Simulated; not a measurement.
**ClGeH5O2Si: single points with varied inputs**

Aim: run ClGeH5O2Si under a spread of inputs, and see what each costs and gives.

Computed with an electronic-structure code, Gaussian basis. Level: the settings change from run to run.

### 1 The molecule

An earlier PBE0-D4 in a triple-zeta def2 set relaxation fixed the geometry.

SMILES `[OH][Ge]([OH])([SiH3])[Cl]`, 10 atoms, charge 0, spin multiplicity 1.

Atoms are counted from 1 here; the program's logs count them from 0.

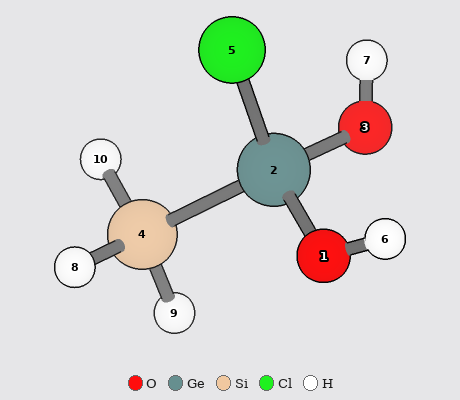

The structure; oxygen red, germanium teal, silicon light orange, chlorine green, hydrogen white; atoms are numbered from 1 in the order of the file.

### 2 B97M-V/def2-mTZVP

Set apart from the defaults: unrestricted orbitals, coordinates scaled by 0.92, density fitting with cc-pVTZ-jkfit, a grid of angular degree 47, relativity set to scalar, the search for lower states set to full.

The input, in.yaml:

```yaml
crystal:
  periodic: [false, false, false]
  atoms:
    - {symbol: O, position_ang: [-1.225538, 1.429902, 0.073942]}
    - {symbol: Ge, position_ang: [0.002909, 0.455805, -0.335509]}
    - {symbol: O, position_ang: [1.372381, 1.292194, -0.049561]}
    - {symbol: Si, position_ang: [-0.204441, -1.445997, 0.727963]}
    - {symbol: Cl, position_ang: [-0.000592, 0.153826, -2.311332]}
    - {symbol: H, position_ang: [-1.080705, 2.270778, -0.160891]}
    - {symbol: H, position_ang: [1.933873, 1.251560, -0.731304]}
    - {symbol: H, position_ang: [-1.406215, -1.994516, 0.390124]}
    - {symbol: H, position_ang: [-0.136583, -1.208220, 2.069501]}
    - {symbol: H, position_ang: [0.821361, -2.252436, 0.329733]}
basis:
  gaussian: {orbitals: def2-mTZVP, fitting: {mean_field: cc-pVTZ-jkfit}, final_grid: {core_spheres: 20, valence_spheres: 16, degree: 47}}
magnetization: {spin_polarized: true, initial_magnetization: 0}
hamiltonian: {xc: {name: B97M-V}, pseudopotentials: {relativity: scalar}}
scf: {lower_state_search: full}
output: {forces: true}
```

Command:

```bash
$ dft run in.yaml --threads 4 --pin off --events-out ev --progress --plain --max-ram 10444MiB
```

Log (excerpt; [...] marks lines left out):

```text
Functional definition: B97M-V
  name "B97M-V"
  cite "Mardirossian & Head-Gordon, J. Chem. Phys. 142, 074111 (2015) doi:10.1063/1.4907719"
  cite "Becke, J. Chem. Phys. 107, 8554 (1997) doi:10.1063/1.475007"
  cite "Vydrov & Van Voorhis, J. Chem. Phys. 133, 244103 (2010) doi:10.1063/1.3521275"
  # Of w^i u^j: cxij and so on, Table III.
[...]
  gx(w, u) = cx00 + cx01*u + cx02*u^2 + (cx10 + cx11*u)*w
  gss(w, u) = css00 + css02*u^2 + css10*w + (css32*w^3 + css42*w^4)*u^2
  gos(w, u) = cos00 + cos01*u + cos03*u^3 + cos10*w + cos32*w^3*u^2
[...]
      + integral(e_c_pw_mod_opposite_spin*gos(b97_w_opposite, b97_u_opposite)) + vv10(b, c)
757 factors; integrals over basis functions are off by at most 1.5e-1 eV
[...]
mean field -81597.89785635 eV, -2998.6674371792 hartree, gradient 8.3e-5 eV, S^2 0.000000; 0 other end points of the search recorded, 0 dependent functions left out
[...]
reference -81597.89791796 eV, -2998.6674394434 hartree; 42, 42 occupied and 101, 101 virtual orbitals, 757 factors
Total energy: -81597.89791796 eV, -2998.6674394434 hartree
Relativity: scalar
Atom 0 at    -1.225538     1.429902     0.073942 Å, force    -4.969090    -1.375941     2.722666 eV/Å
Atom 1 at     0.002909     0.455805    -0.335509 Å, force    -0.283519    -3.526008     0.604358 eV/Å
Atom 2 at     1.372381     1.292194    -0.049561 Å, force     1.340918     2.943881     4.736984 eV/Å
Atom 3 at    -0.204441    -1.445997     0.727963 Å, force    -0.005946     0.043658     0.059458 eV/Å
Atom 4 at    -0.000592     0.153826    -2.311332 Å, force    -0.023887    -0.693702    -4.395967 eV/Å
Atom 5 at    -1.080705     2.270778    -0.160891 Å, force     0.513721     5.181573    -1.252754 eV/Å
Atom 6 at     1.933873     1.251560    -0.731304 Å, force     3.684058     0.006145    -3.864206 eV/Å
Atom 7 at    -1.406215    -1.994516     0.390124 Å, force    -2.467294    -1.220031    -0.638039 eV/Å
Atom 8 at    -0.136583    -1.208220     2.069501 Å, force     0.128433     0.379206     2.792101 eV/Å
Atom 9 at     0.821361    -2.252436     0.329733 Å, force     2.082607    -1.738781    -0.764600 eV/Å
Dipole moment:     0.184414     0.016396     0.002921 e Å
```

It took 10 s on 4 threads of Arm Neoverse V1, shared host; peak memory 0.37 GiB.

Largest force 5.831 eV/Å, dipole 0.89 D, ⟨S²⟩ 0.000.

### 3 RPBE/def2-TZVPP

This run has charge +1, multiplicity 2, atoms shaken by 0.15 Å, D4 dispersion.

The input, in.yaml:

```yaml
crystal:
  periodic: [false, false, false]
  atoms:
    - {symbol: O, position_ang: [-1.303738, 1.475317, 0.114920]}
    - {symbol: Ge, position_ang: [-0.149397, 0.545378, -0.300152]}
    - {symbol: O, position_ang: [1.208267, 1.395092, -0.213801]}
    - {symbol: Si, position_ang: [-0.454151, -1.569142, 0.627438]}
    - {symbol: Cl, position_ang: [-0.046018, 0.221332, -2.639532]}
    - {symbol: H, position_ang: [-1.262484, 2.394229, -0.269008]}
    - {symbol: H, position_ang: [2.297041, 1.194785, -0.950690]}
    - {symbol: H, position_ang: [-1.580582, -2.373617, 0.269477]}
    - {symbol: H, position_ang: [0.135581, -1.362142, 2.348376]}
    - {symbol: H, position_ang: [0.873759, -2.364155, 0.074793]}
basis:
  gaussian: {orbitals: def2-TZVPP}
total_charge: 1
magnetization: {spin_polarized: true, initial_magnetization: 1}
hamiltonian: {xc: {name: RPBE}, dispersion: d4}
```

Launched as before.

Log (excerpt; [...] marks lines left out):

```text
Functional definition: RPBE
  name "RPBE"
  cite "Hammer, Hansen & Nørskov, Phys. Rev. B 59, 7413 (1999) doi:10.1103/PhysRevB.59.7413"
  cite "Perdew, Burke & Ernzerhof, Phys. Rev. Lett. 77, 3865 (1996) doi:10.1103/PhysRevLett.77.3865"
[...]
1537 factors; their error is unknown
[...]
mean field -81080.23570173 eV, -2979.6437038809 hartree, gradient 3.0e-6 eV, S^2 0.754867; 10 other end points of the search recorded, 0 dependent functions left out
reference -81080.23575026 eV, -2979.6437056644 hartree; 42, 41 occupied and 222, 223 virtual orbitals, 1537 factors
Total energy: -81081.04841548 eV, -2979.6735705605 hartree
```

Wall time 28 s (4 threads of Arm Neoverse V1, shared host); peak memory 0.98 GiB.

⟨S²⟩ 0.755.

### 4 BHLYP/def2-TZVP

Options: charge -1, multiplicity 2.

The input, in.yaml:

```yaml
crystal:
  periodic: [false, false, false]
  atoms:
    - {symbol: O, position_ang: [-1.332106, 1.554241, 0.080372]}
    - {symbol: Ge, position_ang: [0.003162, 0.495441, -0.364684]}
    - {symbol: O, position_ang: [1.491719, 1.404559, -0.053870]}
    - {symbol: Si, position_ang: [-0.222218, -1.571736, 0.791264]}
    - {symbol: Cl, position_ang: [-0.000643, 0.167202, -2.512318]}
    - {symbol: H, position_ang: [-1.174680, 2.468237, -0.174881]}
    - {symbol: H, position_ang: [2.102036, 1.360392, -0.794896]}
    - {symbol: H, position_ang: [-1.528494, -2.167953, 0.424048]}
    - {symbol: H, position_ang: [-0.148460, -1.313283, 2.249457]}
    - {symbol: H, position_ang: [0.892784, -2.448299, 0.358406]}
basis:
  gaussian: {orbitals: def2-TZVP}
total_charge: -1
magnetization: {spin_polarized: true, initial_magnetization: 1}
hamiltonian: {xc: {name: BHLYP}}
output: {forces: true}
```

Launched as before.

Log (excerpt; [...] marks lines left out):

```text
Functional definition: BHLYP
  name "BHLYP"
  cite "Becke, J. Chem. Phys. 98, 1372 (1993) doi:10.1063/1.464304"
  cite "Becke, Phys. Rev. A 38, 3098 (1988) doi:10.1103/PhysRevA.38.3098"
  cite "Lee, Yang & Parr, Phys. Rev. B 37, 785 (1988) doi:10.1103/PhysRevB.37.785"
[...]
1601 factors; their error is unknown
[...]
mean field -81095.37142980 eV, -2980.1999316282 hartree, gradient 4.5e-7 eV, S^2 0.755706; 6 other end points of the search recorded, 0 dependent functions left out
[...]
reference -81095.37163679 eV, -2980.1999392347 hartree; 43, 42 occupied and 171, 172 virtual orbitals, 1601 factors
Total energy: -81095.37163679 eV, -2980.1999392347 hartree
Atom 0 at    -1.332106     1.554241     0.080372 Å, force    -0.645951     1.512215     0.349353 eV/Å
Atom 1 at     0.003162     0.495441    -0.364684 Å, force    -0.098938    -0.709892     0.617113 eV/Å
Atom 2 at     1.491719     1.404559    -0.053870 Å, force     1.339348     1.033851     0.073712 eV/Å
Atom 3 at    -0.222218    -1.571736     0.791264 Å, force    -0.111264    -0.883491     1.506918 eV/Å
Atom 4 at    -0.000643     0.167202    -2.512318 Å, force     0.060963    -0.031333    -3.549043 eV/Å
Atom 5 at    -1.174680     2.468237    -0.174881 Å, force    -0.104774    -0.364231     0.158868 eV/Å
Atom 6 at     2.102036     1.360392    -0.794896 Å, force    -0.404338    -0.010600     0.399102 eV/Å
Atom 7 at    -1.528494    -2.167953     0.424048 Å, force     0.125629     0.043231     0.033760 eV/Å
Atom 8 at    -0.148460    -1.313283     2.249457 Å, force    -0.062367    -0.691469     0.377046 eV/Å
Atom 9 at     0.892784    -2.448299     0.358406 Å, force    -0.098307     0.101719     0.033171 eV/Å
Dipole moment:     0.260382     0.708168    -0.352104 e Å
```

It took 41 s on 4 threads of Arm Neoverse V1, shared host; peak memory 1.5 GiB.

Largest force 3.550 eV/Å, ⟨S²⟩ 0.756.

### 5 SPW92/def2-mTZVP

This run has atoms shaken by 0.03 Å, finite nuclei.

The input, in.yaml:

```yaml
crystal:
  periodic: [false, false, false]
  atoms:
    - {symbol: O, position_ang: [-1.320265, 1.601720, 0.045355]}
    - {symbol: Ge, position_ang: [-0.015487, 0.450687, -0.378158]}
    - {symbol: O, position_ang: [1.512293, 1.377660, -0.029733]}
    - {symbol: Si, position_ang: [-0.248931, -1.524191, 0.798978]}
    - {symbol: Cl, position_ang: [-0.069348, 0.216558, -2.471764]}
    - {symbol: H, position_ang: [-1.181618, 2.463711, -0.173424]}
    - {symbol: H, position_ang: [2.049088, 1.363785, -0.787197]}
    - {symbol: H, position_ang: [-1.511153, -2.164114, 0.491094]}
    - {symbol: H, position_ang: [-0.176854, -1.366644, 2.260750]}
    - {symbol: H, position_ang: [0.813171, -2.470610, 0.327915]}
basis:
  gaussian: {orbitals: def2-mTZVP, nuclear_model: gaussian}
hamiltonian: {xc: {name: SPW92}}
output: {forces: true}
```

Launched as before.

Log (excerpt; [...] marks lines left out):

```text
Functional definition: SPW92
  name "SPW92"
  cite "Dirac, Proc. Camb. Phil. Soc. 26, 376 (1930) doi:10.1017/S0305004100016108"
  cite "Slater, Phys. Rev. 81, 385 (1951) doi:10.1103/PhysRev.81.385"
  cite "Perdew & Wang, Phys. Rev. B 45, 13244 (1992) doi:10.1103/PhysRevB.45.13244"
[...]
1310 factors; their error is unknown
[...]
mean field -80910.04993900 eV, -2973.3894924567 hartree, gradient 2.5e-5 eV, S^2 0.000000; 0 other end points of the search recorded, 0 dependent functions left out
[...]
reference -80910.04998103 eV, -2973.3894940014 hartree; 42, 42 occupied and 101, 101 virtual orbitals, 1310 factors
Total energy: -80910.04998103 eV, -2973.3894940014 hartree
Atom 0 at    -1.320265     1.601720     0.045355 Å, force    -0.530237    -5.371235     1.273575 eV/Å
Atom 1 at    -0.015487     0.450687    -0.378158 Å, force     0.202861     2.026631     1.078642 eV/Å
Atom 2 at     1.512293     1.377660    -0.029733 Å, force    -2.425050    -0.632694     2.017407 eV/Å
Atom 3 at    -0.248931    -1.524191     0.798978 Å, force     0.560798    -0.566817     0.075989 eV/Å
Atom 4 at    -0.069348     0.216558    -2.471764 Å, force     0.073070    -0.246686    -0.975168 eV/Å
Atom 5 at    -1.181618     2.463711    -0.173424 Å, force     0.979649     4.589395    -1.266399 eV/Å
Atom 6 at     2.049088     1.363785    -0.787197 Å, force     1.768701     0.028811    -2.288139 eV/Å
Atom 7 at    -1.511153    -2.164114     0.491094 Å, force    -0.852099    -0.230114    -0.287493 eV/Å
Atom 8 at    -0.176854    -1.366644     2.260750 Å, force     0.133368     0.245190     0.360670 eV/Å
Atom 9 at     0.813171    -2.470610     0.327915 Å, force     0.088939     0.157520     0.010917 eV/Å
Dipole moment:     0.146024    -0.175760     0.042788 e Å
```

Run time: 1.2 s. Hardware: 4 threads of Arm Neoverse V1, shared host.

Largest force 5.546 eV/Å, dipole 1.12 D.

### 6 r2SCAN0/6-31G*

Options: unrestricted orbitals, D3(BJ) dispersion, high accuracy.

The input, in.yaml:

```yaml
crystal:
  periodic: [false, false, false]
  atoms:
    - {symbol: O, position_ang: [-1.332106, 1.554241, 0.080372]}
    - {symbol: Ge, position_ang: [0.003162, 0.495441, -0.364684]}
    - {symbol: O, position_ang: [1.491719, 1.404559, -0.053870]}
    - {symbol: Si, position_ang: [-0.222218, -1.571736, 0.791264]}
    - {symbol: Cl, position_ang: [-0.000643, 0.167202, -2.512318]}
    - {symbol: H, position_ang: [-1.174680, 2.468237, -0.174881]}
    - {symbol: H, position_ang: [2.102036, 1.360392, -0.794896]}
    - {symbol: H, position_ang: [-1.528494, -2.167953, 0.424048]}
    - {symbol: H, position_ang: [-0.148460, -1.313283, 2.249457]}
    - {symbol: H, position_ang: [0.892784, -2.448299, 0.358406]}
basis:
  gaussian: {orbitals: "6-31G*"}
magnetization: {spin_polarized: true, initial_magnetization: 0}
hamiltonian: {xc: {name: r2SCAN0}, dispersion: d3bj}
accuracy: high
output: {forces: true}
```

Launched as before.

Log (excerpt; [...] marks lines left out):

```text
Warning: the engine holds no damping parameters fitted to this dispersion correction and functional, so the run takes those fitted to r2scan0 beside the three-body term, which d3bj leaves out (hamiltonian.dispersion, under Limitations)
Functional definition: r2SCAN0
  name "r2SCAN0"
  cite "Bursch, Neugebauer, Ehlert & Grimme, J. Chem. Phys. 156, 134105 (2022) doi:10.1063/5.0086040"
  cite "Furness, Kaplan, Ning, Perdew & Sun, J. Phys. Chem. Lett. 11, 8208 (2020) doi:10.1021/acs.jpclett.0c02405"
  cite "Furness, Kaplan, Ning, Perdew & Sun, J. Phys. Chem. Lett. 11, 9248 (2020) doi:10.1021/acs.jpclett.0c03077"
  parent r2scan
[...]
2352 factors; integrals over basis functions are off by at most 4.9e-9 eV
[...]
mean field -81082.56409852 eV, -2979.7292708847 hartree, gradient 4.0e-8 eV, S^2 0.000000; 0 other end points of the search recorded, 0 dependent functions left out
[...]
reference -81082.56410095 eV, -2979.7292709740 hartree; 42, 42 occupied and 71, 71 virtual orbitals, 2352 factors
Total energy: -81082.65028702 eV, -2979.7324382536 hartree
Atom 0 at    -1.332106     1.554241     0.080372 Å, force     0.000494    -0.162641     0.004099 eV/Å
Atom 1 at     0.003162     0.495441    -0.364684 Å, force    -0.021237     0.037085     0.212833 eV/Å
Atom 2 at     1.491719     1.404559    -0.053870 Å, force    -0.081706    -0.000213     0.058744 eV/Å
Atom 3 at    -0.222218    -1.571736     0.791264 Å, force    -0.015662     0.072832    -0.052826 eV/Å
Atom 4 at    -0.000643     0.167202    -2.512318 Å, force     0.007306    -0.002784    -0.066330 eV/Å
Atom 5 at    -1.174680     2.468237    -0.174881 Å, force     0.069322     0.054880    -0.044794 eV/Å
Atom 6 at     2.102036     1.360392    -0.794896 Å, force     0.027818    -0.023184    -0.090239 eV/Å
Atom 7 at    -1.528494    -2.167953     0.424048 Å, force     0.075720     0.016287     0.025942 eV/Å
Atom 8 at    -0.148460    -1.313283     2.249457 Å, force    -0.001782    -0.025865    -0.075044 eV/Å
Atom 9 at     0.892784    -2.448299     0.358406 Å, force    -0.060274     0.033603     0.027617 eV/Å
Dipole moment:     0.208893    -0.093399     0.124175 e Å
```

Wall time 21 s (4 threads of Arm Neoverse V1, shared host); peak memory 1.1 GiB.

Largest force 0.217 eV/Å, dipole 1.25 D, ⟨S²⟩ 0.000.

(Part 1 of 2 ends here.)
